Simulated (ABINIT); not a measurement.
# The band structure of HfS₂

HfS₂, trigonal, space group P3̄m1 (No. 164), with a = 3.635 Å and c = 5.850 Å. The bands below were computed with PBE in ABINIT (a plane-wave cutoff of 680 eV). Dots are the computed points. Zero is the top of the valence band.

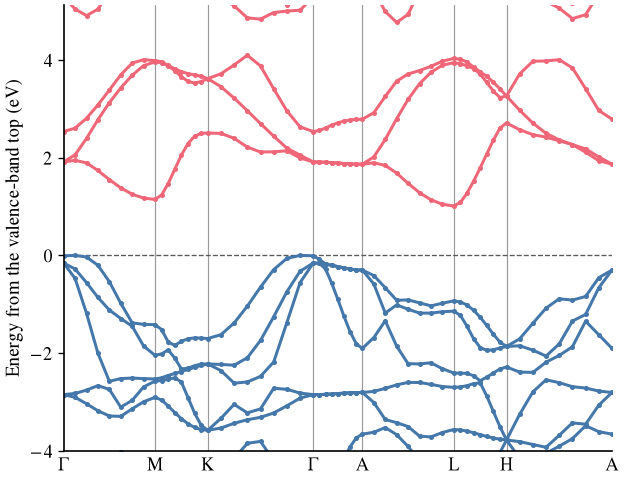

Along this path the valence-band top lies between Γ and K (about 13 % of the way from Γ) and the conduction-band bottom at L. That makes an indirect gap of 1.01 eV. Vertical transitions start at 1.92 eV, at Γ. Gaps from PBE tend to fall short of measured ones, often by a third or more. No spin–orbit coupling is included, which for Hf changes the bands noticeably.

| point | highest filled (eV) | lowest empty (eV) | difference (eV) |
| --- | --- | --- | --- |
| Γ | −0.01 | 1.91 | 1.92 |
| M | −1.42 | 1.15 | 2.56 |
| K | −1.70 | 2.50 | 4.21 |
| A | −0.30 | 1.87 | 2.17 |
| L | −0.93 | 1.01 | 1.94 |
| H | −1.86 | 2.71 | 4.57 |

Measured cost of this study's runs, whether or not they are used above (ABINIT, PBE, HfS2, 3 atoms, cutoff 25 Ha), all on 4 MPI ranks of Arm Neoverse V1, shared host:

| run | k-mesh | wall time |
| --- | --- | --- |
| SCF | 6×6×4 | 12 s |
| bands | – | 16 s |

Each time is that of one step. Some steps read the files of earlier runs, which need not all be listed here.
